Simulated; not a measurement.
# In2Ni3Se2 (R-3m): from the listed cell to zero pressure

Aim: the volume at which the pressure of In2Ni3Se2 (R-3m) vanishes.

Computed with an electronic-structure code (DFT r²SCAN, scalar-relativistic, plane waves, PAW, unless a step's input says otherwise).

## (1) The system as given

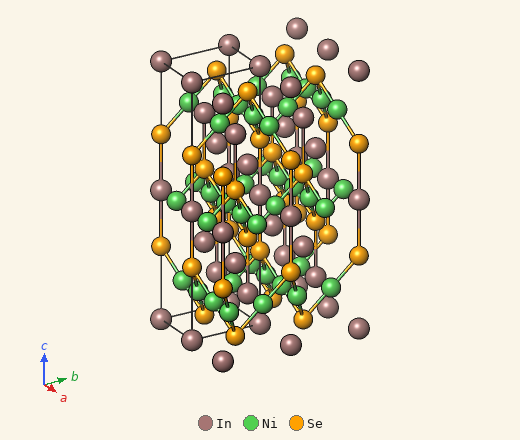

Start, viewed slightly off an axis; indium brown, nickel green, selenium orange. 2×2×1 cells are drawn. Atoms on the faces are drawn again on the opposite ones. The cell drawn here is the conventional one.

As a file:

```
In Ni Se
1.0
     2.71008    1.56467    4.71746
    -2.71008    1.56467    4.71746
     0.00000   -3.12933    4.71746
In Ni Se
2 3 2
Direct
  0.00000 0.00000 0.00000
  0.50000 0.50000 0.50000
  0.00000 0.00000 0.50000
  0.00000 0.50000 0.00000
  0.50000 0.00000 0.00000
  0.28279 0.28279 0.28279
  0.71721 0.71721 0.71721
```

The moments start at Ni 0.80 μB.

## (2) First run, at the start cell

input.yaml

```yaml
crystal:
  lattice:
    - [2.7100825649, 1.5646668984, 4.7174557328]
    - [-2.7100825649, 1.5646668984, 4.7174557328]
    - [0.0, -3.1293337967, 4.7174557328]
  atoms:
    - { symbol: In, position: [0.0, 0.0, 0.0] }
    - { symbol: In, position: [0.5, 0.5, 0.5] }
    - { symbol: Ni, position: [0.0, 0.0, 0.5], spin: 0.8 }
    - { symbol: Ni, position: [0.0, 0.5, 0.0], spin: 0.8 }
    - { symbol: Ni, position: [0.5, 0.0, 0.0], spin: 0.8 }
    - { symbol: Se, position: [0.28279148, 0.28279148, 0.28279148] }
    - { symbol: Se, position: [0.71720852, 0.71720852, 0.71720852] }
basis:
  ecutwfc: 420
  ecutrho_ratio: 4
kpoints:
  mp_grid: { grid: [4, 4, 4] }
hamiltonian:
  xc: pbe
scf:
  occupations: { method: gaussian, width: 0.05 }
output:
  forces: true
  stress: true
  eigenvalues: true
  populations: true
magnetization:
  spin_polarized: true
relax:
  f_tol: 0.03
  max_steps: 60
  cell: { stress_tol: 0.3 }
```

On the command line:

```
dft run input.yaml --threads 4 --pin off --max-ram 10240MiB --backend cpu --events-out ev --progress --plain --runs-dir out
```

What it wrote:

```text
Warning: RAYON_NUM_THREADS=4 ignored (pool sized by the plan → 4); use --threads N
Engine: dft, x86_64-unknown-linux-gnu
Pseudopotentials: kind: paw
Pseudopotential: In, paw, valence charge 13, recommended cutoff 420 eV (normal), In.paw
Pseudopotential: Ni, paw, valence charge 18, recommended cutoff 420 eV (normal), Ni.paw
Pseudopotential: Se, paw, valence charge 16, recommended cutoff 420 eV (normal), Se.paw
Functional definition: PBE
  parameter kappa = 0.804
  parameter beta = 0.06672455060314922
  exchange = pbe_x(kappa = kappa, mu = beta*pi^2/3)
  correlation = pbe_c(beta = beta)
Crystal: 7 atoms, lattice volume = 120.023 Å³
Basis set: ecut = 420 eV, 2343 PW (Γ), exchange–correlation on 80×80×80 points (8 copies of the dense FFT grid, shifted against one another)
Bands: 69, of which v1, the nominal top of the filled ones, is band 56 counted from 1 (55 counted from 0)
Symmetry: 12 space group operations
Space group: R-3m (ITA 166), of the structure as read, at distance tolerance 4.9e-5 Å
Magnetic group: BNS 166.97 (UNI 1327), of the structure as read, at distance tolerance 4.9e-5 Å
k-points: 13 of 64
Non-local potential: In, projectors of the file, l = 0: 2, l = 1: 2, l = 2: 2, l = 3: 2
Non-local potential: Ni, projectors of the file, l = 0: 3, l = 1: 2, l = 2: 3, l = 3: 1
Non-local potential: Se, projectors of the file, l = 0: 2, l = 1: 2, l = 2: 3, l = 3: 1
PAW form: soft (Blöchl's): semilocal exchange-correlation on the pseudo side does not see the compensation charge
PAW one-centre angular grid: In, 590 points (default); XC on 64 Gauss nodes
PAW one-centre angular grid: Ni, 590 points (default); XC on 64 Gauss nodes
PAW one-centre angular grid: Se, 590 points (default); XC on 64 Gauss nodes
Initial density: superposition of atomic densities (chi_scale 0.1, normalization cell, long waves kept (reshape's long-wave potential 0.01 eV rms))
Starting moments: Σ|m| = 2.4 μB on 3 of 7 sites
Initial wavefunctions: pseudopotential atomic-orbital guess
Functional: x = pbe(κ = 0.804, μ = 0.2195149727645171), c = pbe(β = 0.06672455060314922)
SCF iter   1: F=—  HF=-39649.757934 eV  |F-HF|=—  |Δ(HF+E_count)|=         —  Δρ=1.02e-1 (↑4.97e-2 ↓1.02e-1)  dr2=3.20e1  dr2_m=8.90e-1  M=0.853 μB ∫|m|=1.316 μB  β_m=0.30  ethr=3.10e-3  ⟨swp⟩=5.6  Hψ=6153  notcnv=0  defer=15
Mixer restart at iter 1: flushing history
preconditioner: auto → Kerker (q_TF=auto, 2.697 Å⁻¹)  [metal: Δε(μ)=0.048 eV  Ē_g=11.600 eV  σ=0.050 eV  W_gap=0.49  n_scr=46 (ndim 8)  ℏωp=27.9 eV  f_vac=0.000  D(μ)=3.77/eV (n_scr^D=26)]
spin=Collinear: Kerker preconditioning applied to the charge; magnetization (m = ρ↑ − ρ↓) channel mixes plain (no charge-response kernel on spin).
SCF iter   2: F=—  HF=-39654.209047 eV  |F-HF|=—  |Δ(HF+E_count)|=    4.45e0  Δρ=4.28e-2 (↑2.20e-2 ↓4.28e-2)  dr2=9.12e0  dr2_m=4.78e-1  M=0.845 μB ∫|m|=1.304 μB  β_m=0.38  ethr=3.10e-3  ⟨swp⟩=3.0  Hψ=3817  notcnv=0  defer=153
preconditioner: auto → Resta (q_TF=auto, 2.697 Å⁻¹)  ε∞=6.8  [insulator: Δε(μ)=0.057 eV  Ē_g=11.643 eV  σ=0.050 eV  W_gap=0.51  n_scr=46 (ndim 8)  ℏωp=27.9 eV  f_vac=0.000  D(μ)=3.77/eV (n_scr^D=26)  ε∞_Penn≈6.8]
spin=Collinear: Resta preconditioning applied to the charge; magnetization (m = ρ↑ − ρ↓) channel mixes plain (no charge-response kernel on spin).
SCF iter   3: F=—  HF=-39655.176514 eV  |F-HF|=—  |Δ(HF+E_count)|=   9.67e-1  Δρ=3.94e-2 (↑1.28e-2 ↓3.94e-2)  dr2=5.96e0  dr2_m=3.09e-1  M=0.700 μB ∫|m|=1.036 μB  β_m=0.35  ethr=3.10e-3  ⟨swp⟩=2.3  Hψ=2306  notcnv=0  defer=150
SCF iter   4: F=—  HF=-39655.261782 eV  |F-HF|=—  |Δ(HF+E_count)|=   8.53e-2  Δρ=1.91e-2 (↑1.91e-2 ↓8.16e-3)  dr2=5.16e-1  dr2_m=6.54e-2  M=0.563 μB ∫|m|=0.766 μB  β_m=0.67  ethr=3.10e-3  ⟨swp⟩=3.0  Hψ=2721  notcnv=0  defer=149
SCF iter   5: F=—  HF=-39655.155683 eV  |F-HF|=—  |Δ(HF+E_count)|=   1.06e-1  Δρ=1.02e-2 (↑1.02e-2 ↓5.10e-3)  dr2=1.91e-1  dr2_m=8.54e-3  M=0.425 μB ∫|m|=0.544 μB  β_m=0.80  ethr=4.61e-4  ⟨swp⟩=3.2  Hψ=3085  notcnv=0  defer=134
SCF iter   6: F=—  HF=-39655.194809 eV  |F-HF|=—  |Δ(HF+E_count)|=         —  Δρ=4.57e-3 (↑4.57e-3 ↓4.38e-3)  dr2=3.26e-3  dr2_m=2.14e-2  M=0.275 μB ∫|m|=0.355 μB  β_m=0.80  ethr=1.71e-4  ⟨swp⟩=2.3  Hψ=2534  notcnv=0  defer=134
Mixer restart at iter 6: flushing history
SCF iter   7: F=—  HF=-39655.196339 eV  |F-HF|=—  |Δ(HF+E_count)|=   1.53e-3  Δρ=4.11e-3 (↑6.11e-4 ↓4.11e-3)  dr2=1.16e-2  dr2_m=5.61e-3  M=0.235 μB ∫|m|=0.294 μB  β_m=0.90  ethr=2.91e-6  ⟨swp⟩=2.0  Hψ=3488  notcnv=0  defer=134
SCF iter   8: F=—  HF=-39655.202895 eV  |F-HF|=—  |Δ(HF+E_count)|=   6.56e-3  Δρ=4.05e-3 (↑4.05e-3 ↓2.77e-3)  dr2=3.30e-2  dr2_m=4.90e-4  M=0.230 μB ∫|m|=0.276 μB  β_m=0.72  ethr=2.91e-6  ⟨swp⟩=2.4  Hψ=3478  notcnv=0  defer=134
SCF iter   9: F=—  HF=-39655.195909 eV  |F-HF|=—  |Δ(HF+E_count)|=   6.99e-3  Δρ=1.56e-3 (↑4.63e-4 ↓1.56e-3)  dr2=3.68e-3  dr2_m=3.71e-4  M=0.199 μB ∫|m|=0.238 μB  β_m=0.60  ethr=2.91e-6  ⟨swp⟩=2.0  Hψ=3448  notcnv=0  defer=134
SCF iter  10: F=—  HF=-39655.195056 eV  |F-HF|=—  |Δ(HF+E_count)|=   8.53e-4  Δρ=2.95e-4 (↑2.95e-4 ↓2.14e-4)  dr2=1.02e-5  dr2_m=6.68e-5  M=0.192 μB ∫|m|=0.226 μB  β_m=0.80  ethr=2.91e-6  ⟨swp⟩=2.3  Hψ=2647  notcnv=0  defer=134
SCF iter  11: F=—  HF=-39655.195161 eV  |F-HF|=—  |Δ(HF+E_count)|=   1.05e-4  Δρ=4.01e-4 (↑4.01e-4 ↓2.80e-4)  dr2=3.81e-4  dr2_m=5.73e-6  M=0.185 μB ∫|m|=0.215 μB  β_m=0.80  ethr=9.12e-9  ⟨swp⟩=2.3  Hψ=3310  notcnv=0  defer=134
SCF iter  12: F=—  HF=-39655.195140 eV  |F-HF|=—  |Δ(HF+E_count)|=   2.17e-5  Δρ=1.18e-4 (↑1.18e-4 ↓2.80e-5)  dr2=8.60e-6  dr2_m=5.44e-6  M=0.181 μB ∫|m|=0.210 μB  β_m=0.90  ethr=9.12e-9  ⟨swp⟩=2.3  Hψ=3280  notcnv=0  defer=134
SCF iter  13: F=—  HF=-39655.195140 eV  |F-HF|=—  |Δ(HF+E_count)|=   2.08e-7  Δρ=3.21e-5 (↑3.21e-5 ↓2.90e-5)  dr2=1.19e-7  dr2_m=1.01e-6  M=0.177 μB ∫|m|=0.205 μB  β_m=0.95  ethr=7.68e-9  ⟨swp⟩=1.5  Hψ=2098  notcnv=0  defer=134
SCF iter  14: F=—  HF=-39655.195140 eV  |F-HF|=—  |Δ(HF+E_count)|=   7.16e-8  Δρ=1.08e-5 (↑1.08e-5 ↓6.79e-6)  dr2=4.05e-8  dr2_m=8.09e-8  M=0.174 μB ∫|m|=0.201 μB  β_m=0.97  ethr=1.06e-10  ⟨swp⟩=2.3  Hψ=3273  notcnv=0  defer=134
SCF iter  15: F=—  HF=-39655.195140 eV  |F-HF|=—  |Δ(HF+E_count)|=   1.39e-8  Δρ=3.91e-6 (↑3.91e-6 ↓1.94e-6)  dr2=6.07e-9  dr2_m=8.75e-9  M=0.175 μB ∫|m|=0.202 μB  β_m=0.94  ethr=3.62e-11  ⟨swp⟩=2.0  Hψ=2772  notcnv=0  defer=134
SCF iter  16: F=—  HF=-39655.195140 eV  |F-HF|=—  |Δ(HF+E_count)|=  4.80e-10  Δρ=2.82e-7 (↑2.82e-7 ↓2.04e-7)  dr2=2.90e-10  dr2_m=6.02e-12  M=0.175 μB ∫|m|=0.202 μB  β_m=0.87  ethr=5.42e-12  ⟨swp⟩=2.0  Hψ=2930  notcnv=0  defer=134
SCF iter  17: F=-39655.195140 eV  HF=-39655.195140 eV  |F-HF|=1.82e-10  |Δ(HF+E_count)|=    0.00e0  Δρ=2.35e-7 (↑2.35e-7 ↓2.05e-7)  dr2=1.96e-10  dr2_m=8.01e-13  M=0.175 μB ∫|m|=0.202 μB  ethr=1.00e-12  ⟨swp⟩=8.5  Hψ=6653  notcnv=0
SCF 1 converged in 17 iterations: F = -39655.195140 eV  dr2 = 1.96e-10
relax step   1: F+E_penalty+E_count = -39655.19514002 eV  Δ(F+E_penalty+E_count) = +0.000e0 eV  max|allowed force component| = 3.703e-1 eV/Å  Δτ_max = 0.0000 Å  P = +3.127 GPa  Ω = 120.023 Å³  (17 SCF iters, dr2 threshold 1.00e-7 eV, accepted)
[... 21 lines left out ...]
relax step   2: F+E_penalty+E_count = -39655.21957458 eV  Δ(F+E_penalty+E_count) = -2.443e-2 eV  max|allowed force component| = 2.794e-1 eV/Å  Δτ_max = 0.0314 Å  P = -0.153 GPa  Ω = 125.265 Å³  energy of the carried Pulay correction = -1.575e-3 eV  (11 SCF iters, dr2 threshold 7.00e-7 eV, accepted)
[... 15 lines left out ...]
relax step   3: F+E_penalty+E_count = -39655.22942834 eV  Δ(F+E_penalty+E_count) = -9.854e-3 eV  max|allowed force component| = 3.825e-2 eV/Å  Δτ_max = 0.0320 Å  P = -0.150 GPa  Ω = 123.949 Å³  energy of the carried Pulay correction = -1.186e-3 eV  (9 SCF iters, dr2 threshold 7.00e-7 eV, accepted)
[... 14 lines left out ...]
relax step   4: F+E_penalty+E_count = -39655.22960405 eV  Δ(F+E_penalty+E_count) = -1.757e-4 eV  max|allowed force component| = 8.122e-4 eV/Å  Δτ_max = 0.0020 Å  P = -0.011 GPa  Ω = 123.837 Å³  energy of the carried Pulay correction = -1.153e-3 eV  (8 SCF iters, dr2 threshold 9.14e-8 eV, accepted)
[... 13 lines left out ...]
relax step   5: F+E_penalty+E_count = -39655.23067425 eV  Δ(F+E_penalty+E_count) = -1.070e-3 eV  max|allowed force component| = 1.069e-3 eV/Å  Δτ_max = 0.0000 Å  P = -0.019 GPa  Ω = 123.837 Å³  stress off target by 2.46e-2 GPa  SCF on the basis re-selected at this cell (its energy is not comparable with the rows above)  (8 SCF iters)
basis re-selected at this cell: Δ(F+E_penalty+E_count) = -1.070e-3 eV, ΔP = -0.008 GPa vs the last step (what re-selecting the basis moved, of the pressure what is left beyond the Pulay correction that the steps carried, after the strain that the cell walked since its last selection, with what the two solves' SCF thresholds leave and, on support functions, any second-order correction that the steps lacked; it is no measure of the basis error at this ecutwfc). This SCF's stress stands 2.46e-2 GPa from its target on what of the cell is left free (relax.cell.stress_tol is 3.00e-1 GPa) and its largest allowed force component is 1.07e-3 eV/Å (relax.f_tol is 3.00e-2 eV/Å): within both
SCF converged after 8 iterations
Magnetization: 0.2512 μB (56.1256 up, 55.8744 down)
Absolute magnetization: 0.2894 μB (∫|ρ↑−ρ↓|, with the PAW one-centre terms)
Spin contamination: 0.0013 ħ² per cell (⟨S²⟩ above its minimum at these occupations)
Per-site moments (μB) at R_I (Å): [(0.0009283610888056003, 1.1804412460016236), (0.004219519987351414, 1.1290840105657223), (0.07413910944292794, 0.945684395143772), (0.074139109442928, 0.9456843951437726), (0.07413910944292773, 0.9456843951437726), (0.009123088854895241, 0.9456843951437726), (0.009123088854895245, 0.945684395143772)]
Free energy (F): -39655.230674 eV
Harris-Foulkes:  -39655.230674 eV  (|F-HF|=1.32e-9)
Internal energy: -39655.223639 eV  (E = F + TS)
E sigma→0 (E₀):  -39655.227157 eV
Entropy (-TS):   -0.007035 eV (-1.005 meV/atom)
Fermi energy:    12.897913 eV
--- Per-component energies (eV) ---
  E_band       = -1752.732450
  E_kinetic    = 1575.514412
  E_local      = -20243.664356  (includes V_loc(G=0)·N_el)
  E_nonlocal   = 1466.848717
  E_hartree    = 8971.950010
  E_xc         = -893.567440
  E_vxc        = -723.241306  (∫ρ·V_xc dr)
  E_paw        = -17036.407309  (= ΣΔE_a)
  E_vpaw       = -1772.096381  (= ΣTr[D̂ρ^β])
  E_aug_tail   = 0.000494  (compensation charges beyond the density's cutoff)
  E_ewald      = -13495.898166
  E_smearing   = -0.007035  (= −TS)
  E_closure    = 0.000000  (closes the sum)
  Σ components = -39655.230674   (vs F -39655.230674, Δ=0.00e0)
--- Forces (eV/Å), atoms counted from 1 ---
  atom   1  In     0.00000000     0.00000000    -0.00000000
  atom   2  In     0.00000000     0.00000000     0.00000000
  atom   3  Ni    -0.00000000    -0.00000000     0.00000000
  atom   4  Ni    -0.00000000    -0.00000000    -0.00000000
  atom   5  Ni    -0.00000000    -0.00000000     0.00000000
  atom   6  Se    -0.00000000    -0.00000000    -0.00106881
  atom   7  Se     0.00000000     0.00000000     0.00106881
  max |Σ_I F_I| component: 2.31e-18 eV/Å
--- Stress (GPa, compression-positive) ---
       -0.024611       0.000000      -0.000000
        0.000000      -0.024611       0.000000
       -0.000000       0.000000      -0.006493
  P = ⅓ Tr σ = -0.0186 GPa (-0.186 kbar)
--- Band table (eV; the first three rows and the last of 26) ---
  k-point 0 ↑: bands = ["-90.2209", "-90.2163", "-90.2163", "-50.9704", "-50.9449", "-50.9449", "-50.4938", "-50.4938", "-50.4870", "-50.4718", "-50.4557", "-50.4557", "-35.4502", "-35.4502", "-35.4487", "-35.4487", "-35.4379", "-35.4379", "-35.4370", "-35.4370", "-35.4287", "-35.4284", "-1.9106", "-1.7341", "-1.7341", "-1.6799", "-1.6799", "-1.5997", "-1.5693", "-1.5345", "-1.5345", "-1.5015", "-1.5015", "-0.3455", "6.3535", "7.1511", "7.6528", "7.6528", "8.4078", "8.8895", "9.6249", "9.6249", "10.4208", "10.4208", "10.6370", "11.0289", "11.0289", "11.1887", "11.3787", "11.3787", "11.5148", "11.5148", "11.5709", "11.7880", "11.7880", "12.3348", "12.5344", "12.5344", "13.0143", "13.2587", "16.4213", "16.4213", "17.8706", "17.8706", "18.0118", "20.7411", "22.7907", "22.7907", "23.2920"]
[... 3 lines left out ...]
--- Relaxed structure (4 steps of the walk, 4 accepted, 1 SCFs on fresh bases) ---
  F+E_penalty+E_count = -39655.23067425 eV   max|allowed force component| = 1.069e-3 eV/Å   (the final SCF, on the basis selected at the relaxed cell)
  cell:  # Å, volume = 123.8371 Å³
    - [2.7371733589472056, 1.5803077756236987, 4.771505179862381]
    - [-2.7371733589472056, 1.5803077756236987, 4.771505179862381]
    - [1.6290832527646493e-34, -3.1606155511968246, 4.7715051798791315]
  atoms:
    - { symbol: In, position: [7.004273870204074e-20, 7.004273870204062e-20, 7.004273870377203e-20] }
    - { symbol: In, position: [0.49999999999999994, 0.49999999999999994, 0.49999999999999994] }
    - { symbol: Ni, position: [0.0, 0.0, 0.5] }
    - { symbol: Ni, position: [-2.7755575615628914e-17, 0.5, -2.7755575615628914e-17] }
    - { symbol: Ni, position: [0.5, -2.7755575615628914e-17, -2.7755575615628914e-17] }
    - { symbol: Se, position: [0.2826937989793102, 0.2826937989793102, 0.2826937989793102] }
    - { symbol: Se, position: [0.71730620102069, 0.71730620102069, 0.7173062010206899] }
--- Löwdin populations: 7 sites ---
  site symbol       q [e]    m [muB]
     0     In     13.2723    -0.0012
     1     In     13.3559     0.0036
     2     Ni     17.4940     0.0702
     3     Ni     17.4940     0.0702
     4     Ni     17.4940     0.0702
     5     Se     16.1544     0.0219
     6     Se     16.1544     0.0219
  spilling = 0.005188 (of n_electrons = 112.000000)
```

Wall time 17 s (4 threads of Intel Xeon 6975P-C (Granite Rapids), shared host); peak memory 0.74 GiB.

Step by step:

| step | energy from step 1 (meV/atom) | largest force component (eV/Å) | pressure (GPa) | volume (Å³/atom) |
| --- | --- | --- | --- | --- |
| 1 | 0.0 | 0.370 | 3.13 | 17.146 |
| 2 | -3.5 | 0.279 | -0.15 | 17.895 |
| 3 | -4.9 | 0.038 | -0.15 | 17.707 |
| 4 | -4.9 | 0.001 | -0.01 | 17.691 |
| 5 | -5.1 | 0.001 | -0.02 | 17.691 |

Step 1 is the start. Step 5 repeats the geometry before it on a plane-wave basis chosen anew for the final cell, which shifts the energy by -0.2 meV/atom. The run keeps the 12 symmetry operations that it found, so it can't reach a distortion that breaks them.

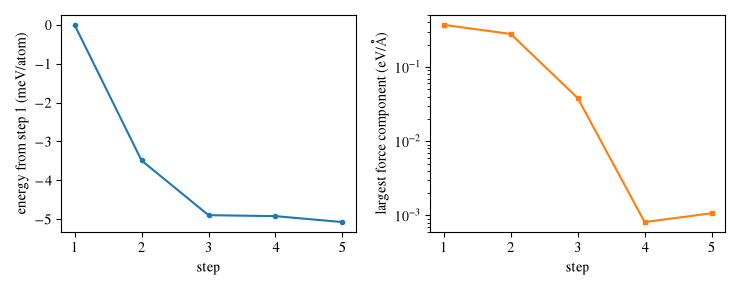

Energy (left) and largest force (right) by step.

Read off: volume 17.691 Å³/atom, pressure -0.02 GPa, no gap, moments in the atoms' spheres Ni 0.07 μB.

[end of part 1 of 4]
